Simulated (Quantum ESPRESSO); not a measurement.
# Energy along a hop: V_O in HfO₂

An O vacancy in HfO₂ (P2₁/c), in a supercell of 48 atoms. A path for an O atom between two relaxed sites was found by the nudged elastic band method with three images, the highest of which climbs to the saddle (PBEsol, Quantum ESPRESSO). Points are images; the line only guides the eye.

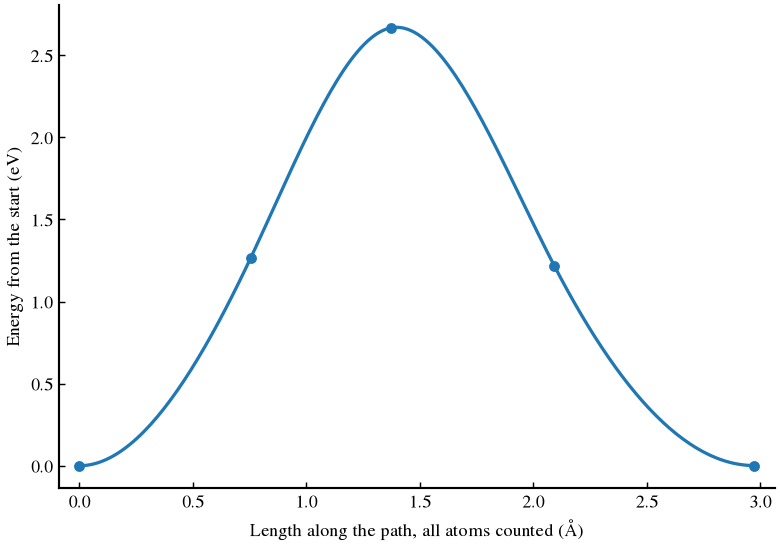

The barrier is 2.67 eV, the same both ways to within 0.01 eV. With an assumed attempt frequency of 10¹³ per second, that means practically no hops at 300 K.

Unless a measurement is named, the values are calculated.

Run time: 30 min on 4 MPI ranks of Arm Neoverse V1, shared host (Quantum ESPRESSO's neb.x, nudged elastic band, PBEsol, Hf16O31, 47 atoms, cutoff 489.8 eV).

[This study's Quantum ESPRESSO runs used version 7.5.]
